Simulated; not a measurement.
# SrBr₂: projected density of states

SrBr₂ (space group Pnma, No. 62), with a = 11.420 Å, b = 4.300 Å and c = 9.200 Å. Calculated with the r²SCAN functional (a plane-wave cutoff of 500 eV and 4 × 6 × 4 k-points); the density of states was taken on 4 × 10 × 6 k-points. The curves are smoothed (Gaussian, σ = 0.1 eV). Zero is the top of the valence band. Much of the empty weight without a curve is what the projection leaves unassigned; part of that should be Sr 4d, which it lacks.

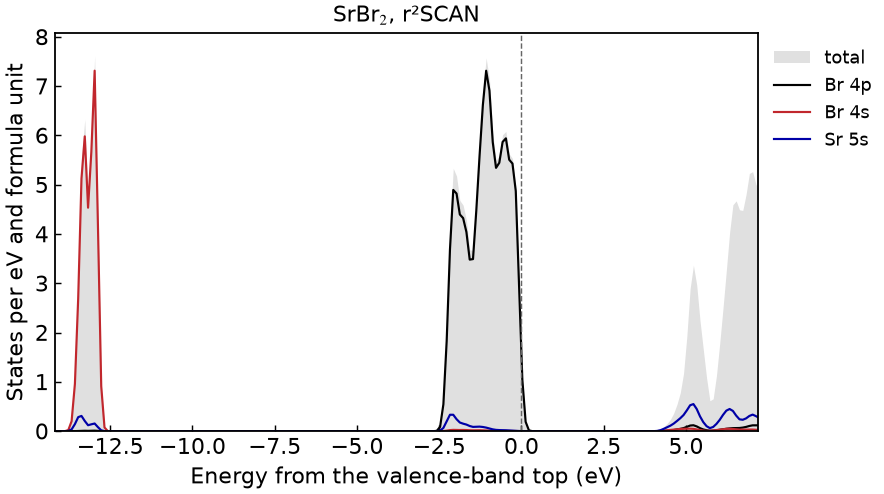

The uppermost 1 eV of the filled states is almost purely Br 4p (98 %). The gap is 4.2 eV wide. The tallest filled peak in the plot stands near −13.0 eV and is almost purely Br 4s (96 %). Two groups of filled states stand apart in the plot, 10.7 eV from each other: 12 electrons per formula unit between −2.3 and 0.0 eV (Br 4p leads) and 4 electrons per formula unit between −13.6 and −13.0 eV (Br 4s leads).

r²SCAN as a rule gives too small a gap.

Run time: 6.1 min on 2 threads of Arm Neoverse N1, shared host (SCF, fields at the nuclei and DOS, r2SCAN, SrBr2, 12 atoms, k-mesh 4×6×4, cutoff 500 eV, dense mesh 4×10×6).
